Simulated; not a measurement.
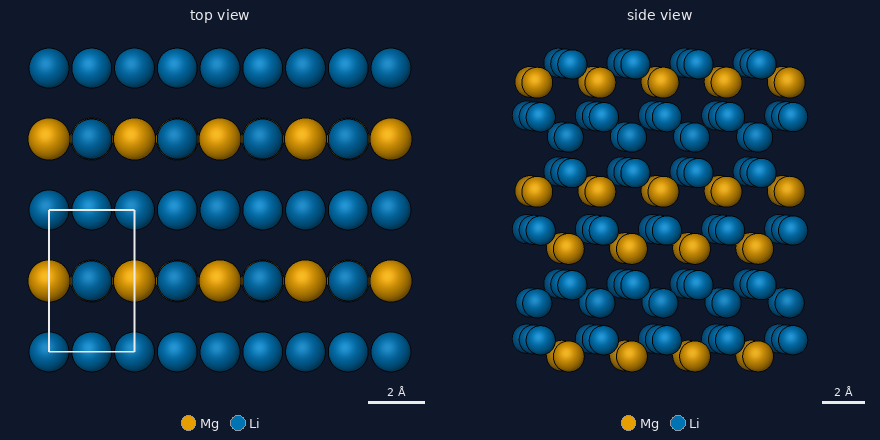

Li2Mg(001) (Amm2 bulk, the cell from a database of computed structures, not from a measurement, 12 atomic planes (those closer than 0.6 Å count as one), 14 Å, Li-terminated), seen from above and from the side.

Theory: DFT PBE, scalar-relativistic, plane waves, PAW. Cutoff 420 eV, 19 × 12 k-points, Gaussian smearing 0.1 eV, dipole correction. The slab is a cut without reconstruction beyond its cell, at the source's lattice constants, with its lower half held fixed and the rest relaxed. No spin polarisation. The run couldn't confirm all of its levels under its output density. The run warns that the functional's potential is rough in the thin density of the vacuum, where the tip is; weak contrasts and barriers may feel it.

Tersoff–Hamann simulation (s-wave tip); biases are sample biases. Bias windows are sharp sums over the levels of the k mesh.

```cif
data_structure
_symmetry_space_group_name_H-M 'P 1'
_symmetry_Int_Tables_number 1
_cell_length_a 3.0669
_cell_length_b 5.0918
_cell_length_c 31.0541
_cell_angle_alpha 90.000
_cell_angle_beta 90.000
_cell_angle_gamma 90.000
_cell_volume 484.94
loop_
_atom_site_label
_atom_site_type_symbol
_atom_site_fract_x
_atom_site_fract_y
_atom_site_fract_z
_atom_site_occupancy
Mg1 Mg 0.50000 0.50000 0.27372 1
Li1 Li 0.00000 0.00000 0.29958 1
Li2 Li 0.00000 0.50000 0.35670 1
Li3 Li 0.50000 0.00000 0.38566 1
Mg2 Mg 0.50000 0.50000 0.44168 1
Li4 Li 0.00000 0.00000 0.47087 1
Mg3 Mg 0.00000 0.50000 0.53091 1
Li5 Li 0.50000 0.00000 0.56074 1
Li6 Li 0.50000 0.50000 0.61567 1
Li7 Li 0.00000 0.00000 0.64807 1
Mg4 Mg 0.00000 0.50000 0.70138 1
Li8 Li 0.50000 0.00000 0.73048 1
```

Question: What does a constant-current image at a set point of 2.1 × 10⁻⁴ e/Å³ show at −2.00 V?

Answer: The brightest spots lie over the sites above the Li atoms 2.6 Å below the top plane; the darkest points are over bridge points of the top Li atoms (with a hidden Li atom 3.6 Å below the top plane). The corrugation is 7 pm at a mean tip height of 3.5 Å. So weak a contrast (7 pm) depends on the k-mesh and on the tip.

Question: Predict the constant-current image at a set point of 5.5 × 10⁻⁵ e/Å³ at +1.50 V.

Answer: The brightest spots lie over the sites above the Li atoms 2.6 Å below the top plane and the top Li atoms; the darkest points are over bridge points of the top Li atoms (with a hidden Li atom 3.6 Å below the top plane) and the Mg atoms 0.9 Å below the top plane. The corrugation is 35 pm at a mean tip height of 5.0 Å.

The computed images, with the atoms seen from above drawn over one corner (deeper ones smaller):

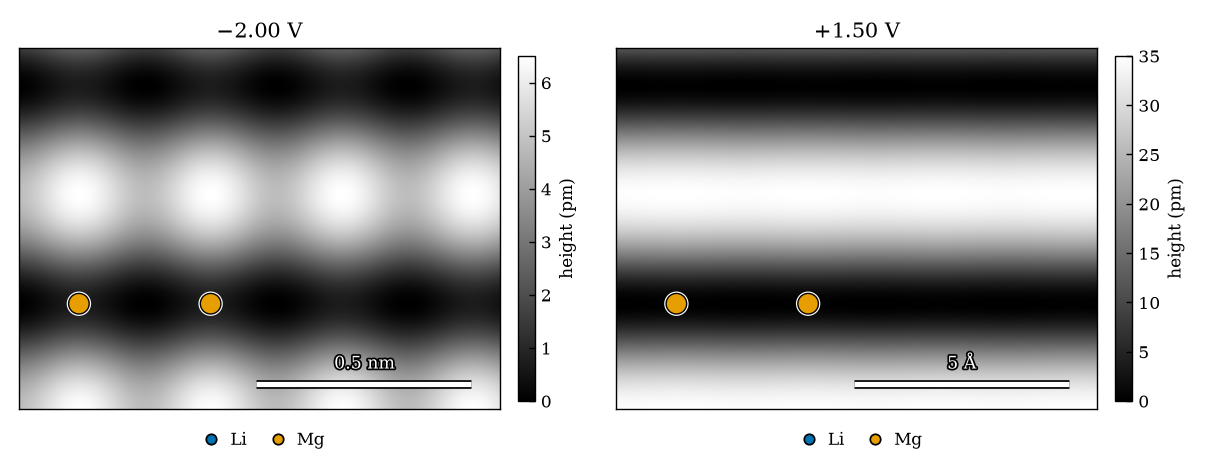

Of two timed runs behind this (inputs of 12 atoms), the shorter took 40 s of wall time and the longer 1.7 min, on one thread of Intel Xeon 6975P-C (Granite Rapids). Of these: PBE relaxation, 40 s. Launch command: `dft run input.yaml --threads 1 --pin off --max-ram 2211MiB --backend cpu --events-out ev --progress --plain --runs-dir out`. The hosts were shared, so the times are rough. The program was a development build.
